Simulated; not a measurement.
# CH5 (doublet): correlated methods under varied settings at distance C1–H5 along a hydrogen transfer = 1.513 Å

Aim: run CH5 (doublet) at one geometry under a spread of methods and options, and see what each costs and gives.

Computed with an electronic-structure code, Gaussian basis. Level: the settings change from run to run.

7 further runs of the same task are left out: 1 for a mislabelled method, 5 that didn't finish, 1 set aside as unsound or not needed.

## 1. The geometry

The geometry derives from fragments relaxed apart (PBE0/def2-TZVP) and kept rigid, so it is no stationary point. A hydrogen atom is moved between rigid fragments.

6 atoms, charge 0, spin multiplicity 2.

Atoms are counted from 1 here; the program's logs count them from 0.

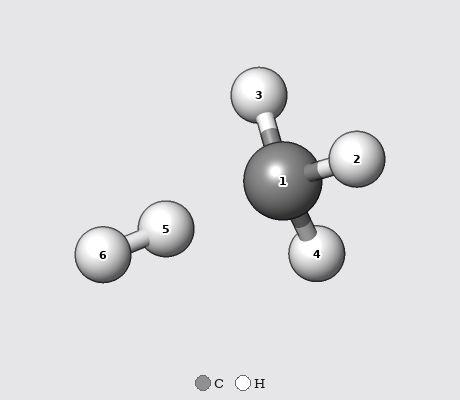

The geometry (carbon grey, hydrogen white); atoms are numbered from 1 in the order of the file.

Coordinates:

```xyz
6

C    -0.16271    0.00000    0.00000
H    -0.52591    1.02730    0.00000
H    -0.52591   -0.51365    0.88967
H    -0.52591   -0.51365   -0.88967
H     1.35029    0.00000    0.00000
H     2.16629    0.00000    0.00000
```

## 2. CCSDT/def2-mTZVP

in.yaml reads:

```yaml
crystal:
  periodic: [false, false, false]
  atoms:
    - {symbol: C, position_ang: [-0.162708, 0.000000, 0.000000]}
    - {symbol: H, position_ang: [-0.525914, 1.027301, 0.000000]}
    - {symbol: H, position_ang: [-0.525914, -0.513650, 0.889668]}
    - {symbol: H, position_ang: [-0.525914, -0.513650, -0.889669]}
    - {symbol: H, position_ang: [1.350292, 0.000000, 0.000000]}
    - {symbol: H, position_ang: [2.166292, 0.000000, 0.000000]}
basis:
  gaussian: {orbitals: def2-mTZVP, fitting: {mean_field: def2-universal-jkfit}}
magnetization: {spin_polarized: true, initial_magnetization: 1}
hamiltonian: {xc: {name: PBE}}
correlation: {method: ccsdt, electrons: outside_noble_gas}
```

The run is started by

```
$ dft run in.yaml --threads 1 --pin off --events-out ev --progress --plain --max-ram 2393MiB
```

Standard output:

```text
Functional definition: PBE
  name "PBE"
  cite "Perdew, Burke & Ernzerhof, Phys. Rev. Lett. 77, 3865 (1996) doi:10.1103/PhysRevLett.77.3865"
  parent pbe
  parameter kappa = 0.804
  parameter beta = 0.06672455060314922
  exchange = pbe_x(kappa = kappa, mu = beta*pi^2/3)
  correlation = pbe_c(beta = beta)
165 factors; integrals over basis functions are off by at most 3.9e-1 eV
mean field evaluation 1: about -1107.9738 eV, gradient 3.5e1 eV
mean field evaluation 2: about -1107.9733 eV, gradient 3.5e1 eV
mean field evaluation 4: about -1113.7342 eV, gradient 4.3e0 eV
mean field evaluation 8: about -1113.8644 eV, gradient 3.4e-2 eV
mean field evaluation 16: about -1113.8644 eV, gradient 7.3e-6 eV
mean field -1113.86444952 eV, -40.9337635152 hartree, gradient 7.3e-6 eV, S^2 0.755123; 0 other end points of the search recorded, 0 dependent functions left out
1 core orbitals not correlated: weight in the atoms' cores, before any rotation towards them, 1.000 or more for the frozen orbitals, at most 0.000 for the correlated occupied ones
reference -1106.15548100 eV, -40.6504641476 hartree; 5, 4 occupied and 28, 29 virtual orbitals, 165 factors
second order -4.10492795 eV of doubles, -0.24254885 eV of singles
cycle   1  -4.64428381 eV  change   -3.0e-1 eV  update   6.0e-2
cycle   2  -4.89067185 eV  change   -2.5e-1 eV  update   2.6e-2
cycle   3  -5.00305240 eV  change   -1.1e-1 eV  update   1.1e-2
cycle   4  -4.99942219 eV  change    3.6e-3 eV  update   3.6e-3
cycle   5  -5.00117590 eV  change   -1.8e-3 eV  update   1.5e-3
cycle   6  -5.00182716 eV  change   -6.5e-4 eV  update   5.5e-4
cycle   7  -5.00186239 eV  change   -3.5e-5 eV  update   1.9e-4
cycle   8  -5.00187991 eV  change   -1.8e-5 eV  update   7.9e-5
cycle   9  -5.00187109 eV  change    8.8e-6 eV  update   2.5e-5
cycle  10  -5.00186099 eV  change    1.0e-5 eV  update   8.3e-6
cycle  11  -5.00186911 eV  change   -8.1e-6 eV  update   3.3e-6
cycle  12  -5.00186805 eV  change    1.1e-6 eV  update   1.3e-6
cycle  13  -5.00186866 eV  change   -6.1e-7 eV  update   5.0e-7
Total energy: -1111.15734965 eV, -40.8342794303 hartree
```

Run time: 3.3 s. Hardware: 1 thread of Intel Xeon Platinum 8259CL at 2.50GHz, shared host.

From the report: ⟨S²⟩ of the determinant 0.755 (pure doublet: 0.75); correlation -5.0019 eV; T1 0.015; largest double amplitude 0.05. The orbitals are Kohn-Sham ones, so correlation energy and T1 don't compare with those on Hartree-Fock orbitals.

## 3. CCSD(T) on UHF/cc-pVDZ

Edit in.yaml of step 2 so:

```diff
@@ -10,5 +10,7 @@
 basis:
-  gaussian: {orbitals: def2-mTZVP, fitting: {mean_field: def2-universal-jkfit}}
+  gaussian: {orbitals: cc-pVDZ}
 magnetization: {spin_polarized: true, initial_magnetization: 1}
-hamiltonian: {xc: {name: PBE}}
-correlation: {method: ccsdt, electrons: outside_noble_gas}
+hamiltonian: {pseudopotentials: {relativity: none}}
+correlation: {method: ccsd_t, electrons: outside_noble_gas}
+scf: {omitted_lower_state_checks: [cluster_reference]}
+output: {forces: true}
```

Same command.

Standard output:

```text
Functional definition: HF
  name "HF"
  cite "Fock, Z. Phys. 61, 126 (1930) doi:10.1007/BF01340294"
  parent pbe
  exchange = exact_x
  correlation = 0
these checks for a lower state are left out or cut short: cluster_reference
348 factors; integrals over basis functions are off by at most 9.9e-4 eV
mean field evaluation 1: about -1105.2890 eV, gradient 1.2e1 eV
mean field evaluation 2: about -1105.2885 eV, gradient 1.2e1 eV
mean field evaluation 4: about -1106.3398 eV, gradient 1.7e0 eV
mean field evaluation 8: about -1106.3796 eV, gradient 1.8e-3 eV
mean field -1106.37963146 eV, -40.6587015251 hartree, gradient 1.9e-6 eV, S^2 0.778378; 0 other end points of the search recorded, 0 dependent functions left out
1 core orbitals not correlated: weight in the atoms' cores, before any rotation towards them, 1.000 or more for the frozen orbitals, at most 0.000 for the correlated occupied ones
reference -1106.37963146 eV, -40.6587015251 hartree; 5, 4 occupied and 33, 34 virtual orbitals, 348 factors
second order -4.45047358 eV of doubles, -0.00000000 eV of singles
cycle   1  -5.04284313 eV  change   -5.9e-1 eV  update   5.2e-2
cycle   2  -5.26265930 eV  change   -2.2e-1 eV  update   2.1e-2
cycle   3  -5.28672989 eV  change   -2.4e-2 eV  update   7.6e-3
cycle   4  -5.28668865 eV  change    4.1e-5 eV  update   2.9e-3
cycle   5  -5.28718120 eV  change   -4.9e-4 eV  update   1.1e-3
cycle   6  -5.28719759 eV  change   -1.6e-5 eV  update   4.2e-4
cycle   7  -5.28721632 eV  change   -1.9e-5 eV  update   1.3e-4
cycle   8  -5.28720296 eV  change    1.3e-5 eV  update   3.3e-5
cycle   9  -5.28719688 eV  change    6.1e-6 eV  update   1.1e-5
cycle  10  -5.28719728 eV  change   -4.0e-7 eV  update   4.1e-6
perturbative correction -0.10424391 eV, -0.0038308929 hartree
the calculation of the forces begins
Total energy: -1111.77107265 eV, -40.8568333342 hartree
Atom 0 at    -0.162708     0.000000     0.000000 Å, force    -1.467809     0.000017     0.000000 eV/Å
Atom 1 at    -0.525914     1.027301     0.000000 Å, force     0.369414     0.688994    -0.000000 eV/Å
Atom 2 at    -0.525914    -0.513650     0.889668 Å, force     0.369409    -0.344506     0.596699 eV/Å
Atom 3 at    -0.525914    -0.513650    -0.889669 Å, force     0.369409    -0.344506    -0.596699 eV/Å
Atom 4 at     1.350292     0.000000     0.000000 Å, force    -0.382750    -0.000000     0.000000 eV/Å
Atom 5 at     2.166292     0.000000     0.000000 Å, force     0.742327    -0.000000     0.000000 eV/Å
Dipole moment:    -0.152064    -0.000000     0.000000 e Å
Checks for a lower state left out: cluster_reference
```

Wall time 2 s (1 thread of Intel Xeon Platinum 8259CL at 2.50GHz, shared host).

From the report: ⟨S²⟩ of the determinant 0.778 (pure doublet: 0.75); correlation -5.3914 eV; T1 0.013; largest double amplitude 0.05.

## 4. CCSDT on UHF/6-31G

Edit in.yaml of step 3 so:

```diff
@@ -10,7 +10,4 @@
 basis:
-  gaussian: {orbitals: cc-pVDZ}
+  gaussian: {orbitals: 6-31G}
 magnetization: {spin_polarized: true, initial_magnetization: 1}
-hamiltonian: {pseudopotentials: {relativity: none}}
-correlation: {method: ccsd_t, electrons: outside_noble_gas}
-scf: {omitted_lower_state_checks: [cluster_reference]}
-output: {forces: true}
+correlation: {method: ccsdt, electrons: all}
```

Launched as before.

Standard output:

```text
Functional definition: HF
  name "HF"
  cite "Fock, Z. Phys. 61, 126 (1930) doi:10.1007/BF01340294"
  parent pbe
  exchange = exact_x
  correlation = 0
440 factors; integrals over basis functions are off by at most 8.2e-8 eV
mean field evaluation 1: about -1104.9789 eV, gradient 1.0e1 eV
mean field evaluation 2: about -1104.9745 eV, gradient 1.0e1 eV
mean field evaluation 4: about -1105.7891 eV, gradient 1.6e0 eV
mean field evaluation 8: about -1105.8241 eV, gradient 4.9e-3 eV
mean field evaluation 16: about -1105.8299 eV, gradient 6.1e-2 eV
mean field -1105.82406060 eV, -40.6382846725 hartree, gradient 5.8e-6 eV, S^2 0.780487; 1 other end points of the search recorded, 0 dependent functions left out
reference -1105.82406060 eV, -40.6382846725 hartree; 6, 5 occupied and 13, 14 virtual orbitals, 440 factors
second order -2.70881846 eV of doubles, -0.00000000 eV of singles
cycle   1  -3.15182391 eV  change   -4.4e-1 eV  update   5.3e-2
cycle   2  -3.41341694 eV  change   -2.6e-1 eV  update   2.4e-2
cycle   3  -3.44849592 eV  change   -3.5e-2 eV  update   9.4e-3
cycle   4  -3.45175489 eV  change   -3.3e-3 eV  update   4.5e-3
cycle   5  -3.45327899 eV  change   -1.5e-3 eV  update   1.5e-3
cycle   6  -3.45334494 eV  change   -6.6e-5 eV  update   5.7e-4
cycle   7  -3.45341606 eV  change   -7.1e-5 eV  update   1.8e-4
cycle   8  -3.45341120 eV  change    4.9e-6 eV  update   5.3e-5
cycle   9  -3.45338700 eV  change    2.4e-5 eV  update   1.9e-5
cycle  10  -3.45338949 eV  change   -2.5e-6 eV  update   6.9e-6
cycle  11  -3.45339117 eV  change   -1.7e-6 eV  update   3.4e-6
cycle  12  -3.45338938 eV  change    1.8e-6 eV  update   1.3e-6
cycle  13  -3.45338802 eV  change    1.4e-6 eV  update   5.6e-7
cycle  14  -3.45338759 eV  change    4.3e-7 eV  update   1.6e-7
Total energy: -1109.27744819 eV, -40.7651943257 hartree
```

Wall time 1.9 s (1 thread of Intel Xeon Platinum 8259CL at 2.50GHz, shared host).

From the report: ⟨S²⟩ of the determinant 0.780 (pure doublet: 0.75); correlation -3.4534 eV; T1 0.011; largest double amplitude 0.08.

## 5. MRCISD+Q(7,5)/STO-3G

Edit in.yaml of step 4 so:

```diff
@@ -10,4 +10,5 @@
 basis:
-  gaussian: {orbitals: 6-31G}
-magnetization: {spin_polarized: true, initial_magnetization: 1}
-correlation: {method: ccsdt, electrons: all}
+  gaussian: {orbitals: STO-3G}
+magnetization: {spin_polarized: false, initial_magnetization: 1}
+correlation: {method: fic_mrcisd_q, electrons: outside_noble_gas, active_space: {window: {electrons: 7, orbitals: 5}}}
+scf: {lower_state_search: off}
```

Same command.

Standard output:

```text
Functional definition: HF
  name "HF"
  cite "Fock, Z. Phys. 61, 126 (1930) doi:10.1007/BF01340294"
  parent pbe
  exchange = exact_x
  correlation = 0
these checks for a lower state are left out or cut short: stability, starts, cluster_reference, orbital_swaps, neighbouring_geometries, increment
127 factors; integrals over basis functions are off by at most 5.4e-5 eV
mean field evaluation 1: about -1092.1996 eV, gradient 6.4e0 eV
mean field evaluation 2: about -1092.2481 eV, gradient 6.3e0 eV
mean field evaluation 4: about -1092.6385 eV, gradient 7.3e-1 eV
mean field evaluation 8: about -1092.6441 eV, gradient 2.3e-3 eV
mean field -1092.64409700 eV, -40.1539299441 hartree, gradient 5.6e-7 eV, S^2 0.750000; 0 other end points of the search recorded, 0 dependent functions left out
reference -1092.64409700 eV, -40.1539299441 hartree; 6, 5 occupied and 4, 5 virtual orbitals, 127 factors
state -1093.13341382 eV, -40.1719120056 hartree
contracted CI cycle   1: correlation 0.00000000 eV, 0.0000000000 hartree, residual 9.48e0 eV
contracted CI cycle   2: correlation -1.81663180 eV, -0.0667599874 hartree, residual 2.22e0 eV
contracted CI cycle   3: correlation -1.91271874 eV, -0.0702911171 hartree, residual 3.78e-1 eV
contracted CI cycle   4: correlation -1.91551346 eV, -0.0703938213 hartree, residual 7.77e-2 eV
contracted CI cycle   5: correlation -1.91562641 eV, -0.0703979721 hartree, residual 1.50e-2 eV
contracted CI cycle   6: correlation -1.91563065 eV, -0.0703981280 hartree, residual 3.13e-3 eV
contracted CI cycle   7: correlation -1.91563084 eV, -0.0703981350 hartree, residual 7.12e-4 eV
state -1093.13341382 eV, -40.1719120056 hartree; corrected -1095.13567240 eV, -40.2454936512 hartree
Total energy: -1095.13567240 eV, -40.2454936512 hartree
Checks for a lower state left out: stability, starts, cluster_reference, orbital_swaps, neighbouring_geometries, increment
```

It took 0.27 s on 1 thread of Intel Xeon Platinum 8259CL at 2.50GHz, shared host.

From the report: 50 determinants; active occupations 2.00, 2.00, 1.98, 1.00, 0.02.

## 6. The runs in one table

```
                             level         correlated  functions  energy (eV)    time
CCSDT/def2-mTZVP (on PBE orbitals)  outside noble gas         34   -1111.1573   3.3 s
            CCSD(T) on UHF/cc-pVDZ  outside noble gas         39   -1111.7711     2 s
                CCSDT on UHF/6-31G                all         19   -1109.2774   1.9 s
              MRCISD+Q(7,5)/STO-3G  outside noble gas         10   -1095.1357  0.27 s
```

## 7. Summary of results

| quantity | value |
| --- | --- |
| runs | 4 |
| quickest | MRCISD+Q(7,5)/STO-3G, 0.27 s |
| slowest | CCSDT/def2-mTZVP (on PBE orbitals), 3.3 s |

In words: Total energies in different bases, with other cores or another treatment of relativity can't be set against each other. CCSDT/def2-mTZVP (on PBE orbitals) took 12 times as long as MRCISD+Q(7,5)/STO-3G; the jobs differ in more than the method.
